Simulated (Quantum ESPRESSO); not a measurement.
Consider GeSe2 (I-42d).

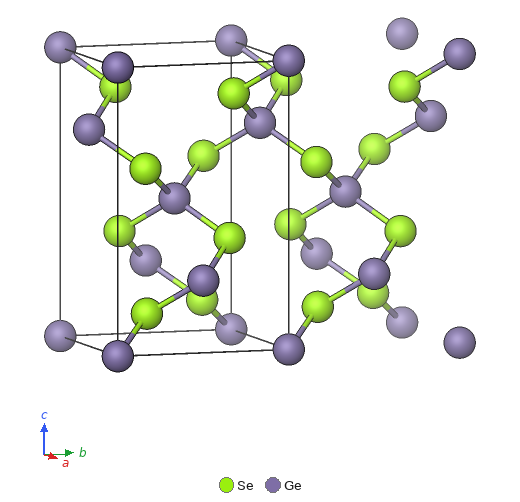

The structure (selenium green, germanium purple). Bonds to atoms that aren't drawn are left out. 1×2×1 conventional cells are drawn. Some periodic images of atoms are drawn too.

```
Se Ge
1.0
    -2.96832    2.96832    4.78565
     2.96832   -2.96832    4.78565
     2.96832    2.96832   -4.78565
Se Ge
4 2
Direct
  0.11296 0.12500 0.48796
  0.87500 0.36296 0.98796
  0.37500 0.88704 0.01204
  0.63704 0.62500 0.51204
  0.00000 0.00000 0.00000
  0.75000 0.25000 0.50000
```

Absorber: atom 5, with 4 Se at 2.37 Å (distorted tetrahedral, site symmetry -4). Method: Quantum ESPRESSO XSpectra, LDA, full core hole (charged cell), 6-atom cell with 5.9 Å between holes, 4×4×4 k points, dipole transitions, Lorentzian half width 0.98 eV up to 4 eV, rising linearly to 1.75 eV at 25 eV (not a setting of the program: the run's 0.4 eV curve was folded afterwards with a further Lorentzian).

**Question.** Predict the near-edge structure at the Ge K edge.

Main maxima up to 30 eV above the zero (height): 2.7 eV (2.48) and 9.7 eV (0.91). A K edge sees empty p states on the absorber. 

The Ge K spectrum (energy from the lowest empty level; intensity scaled to a mean of 1 over the first 20 eV; folded afterwards to Lorentzian half width 0.98 eV up to 4 eV, rising linearly to 1.75 eV at 25 eV; the points at xe0, where the cut of filled states can leave a spike, are interpolated; polarised curves are means over the symmetry-equivalent atoms):

| E (eV) | isotropic | ε ⊥ c | ε ∥ c |
| --- | --- | --- | --- |
| -2.0 | 0.17 | 0.17 | 0.19 |
| -0.5 | 0.34 | 0.32 | 0.39 |
| 1.0 | 0.96 | 0.87 | 1.13 |
| 2.5 | 2.43 | 2.26 | 2.78 |
| 4.0 | 1.63 | 1.73 | 1.44 |
| 5.5 | 1.04 | 1.22 | 0.69 |
| 7.0 | 0.82 | 0.89 | 0.68 |
| 8.5 | 0.89 | 0.88 | 0.90 |
| 10.0 | 0.90 | 0.89 | 0.94 |
| 11.5 | 0.87 | 0.86 | 0.88 |
| 13.0 | 0.77 | 0.76 | 0.80 |
| 14.5 | 0.71 | 0.71 | 0.72 |
| 16.0 | 0.70 | 0.71 | 0.68 |
| 17.5 | 0.71 | 0.72 | 0.71 |
| 19.0 | 0.74 | 0.73 | 0.76 |
| 20.5 | 0.73 | 0.72 | 0.74 |
| 22.0 | 0.72 | 0.72 | 0.72 |
| 23.5 | 0.73 | 0.74 | 0.71 |
| 25.0 | 0.71 | 0.71 | 0.71 |
| 26.5 | 0.70 | 0.69 | 0.71 |
| 28.0 | 0.70 | 0.69 | 0.73 |
| 29.5 | 0.71 | 0.69 | 0.75 |
| 31.0 | 0.69 | 0.67 | 0.71 |

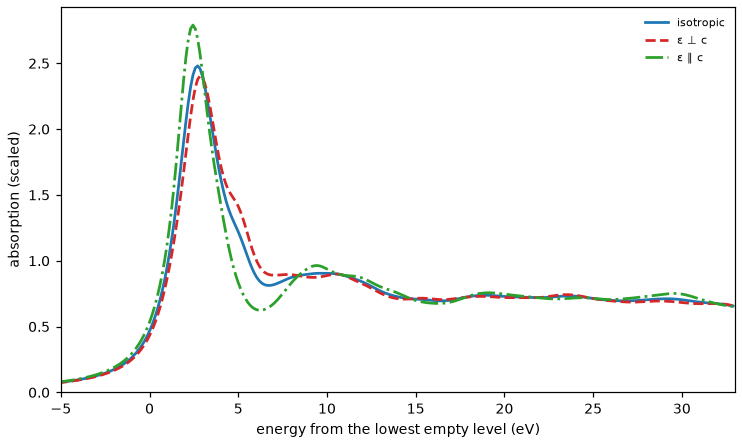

The Ge K edge.

The holes are only 5.9 Å apart, so the shape is probably not converged with cell size; no larger cell was run here. The structure is a computed Materials Project entry and may be a hypothetical form.

Measured cost of the runs behind these results (LDA, GeSe2, 6 atoms, cutoff 40 Ry), all on 4 MPI ranks of Arm Neoverse V1, shared host:

| program | run | k-mesh | core hole | wall time |
| --- | --- | --- | --- | --- |
| Quantum ESPRESSO's pw.x | SCF | 6×6×6 | – | 20 s |
| Quantum ESPRESSO's pw.x | SCF | 4×4×4 | FCH | 8.2 s |
| Quantum ESPRESSO's xspectra.x | absorption spectrum | 4×4×4 | FCH | 52 s |

Each time is that of one step. Some steps read the files of earlier runs, which need not all be listed here.

[Banner, clock and machine lines of the logs are left out without a mark of their own.]

[Logs are printed without paths, hosts, clocks, repeated set-up lines and the standing remarks that a program may print on its own settings, such as how far it seeks lower states.]

[Hosts, paths, dates, database ids (printed as entryN), source tags and the programs' standing remarks are cut or masked in the printed files.]

[Lists of maxima count a maximum above −3 eV only where it reaches 4 % of the highest in the window and stands out from its surroundings by 2 % of it (1.5 % where it reaches 55 %); shoulders and weaker maxima are passed over, and of the rest the first, up to two pre-edge ones and the few strongest are named.]

[This study's Quantum ESPRESSO runs used version 7.5.]
